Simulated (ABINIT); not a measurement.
# The band structure of AlN

AlN (space group P6₃/mmc, No. 194); a = 3.312 Å and c = 4.188 Å. The bands below were computed with LDA in ABINIT (a plane-wave cutoff of 980 eV). Dots are the computed points. Zero is the top of the valence band.

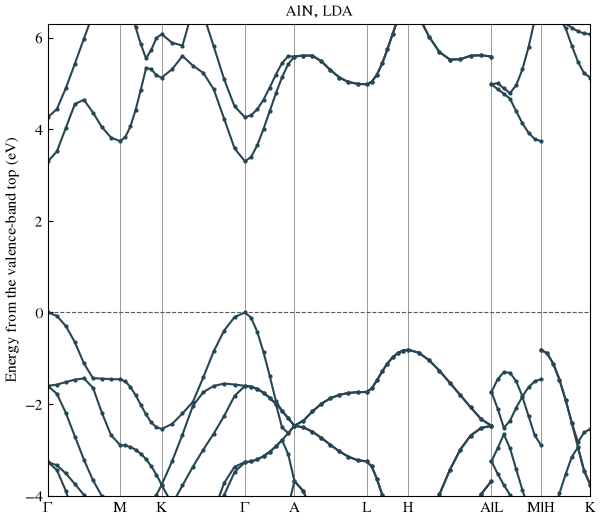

Both band edges lie at Γ on this path. The smallest gap on the path, 3.30 eV, is a vertical one to within 0.01 eV. LDA as a rule gives too small a gap, so the measured one is probably larger. This is not the usual form of AlN, which has the space group P6₃mc.

Wall times in the study that this comes from, which may hold more runs than are used here (ABINIT, LDA, AlN, 4 atoms, cutoff 36 Ha), all on 1 thread of Arm Neoverse V1, shared host:

| run | k-mesh | wall time |
| --- | --- | --- |
| SCF | 6×6×6 | 30 s |
| bands | – | 51 s |

Each time is that of one step. Some steps read the files of earlier runs, which need not all be listed here.
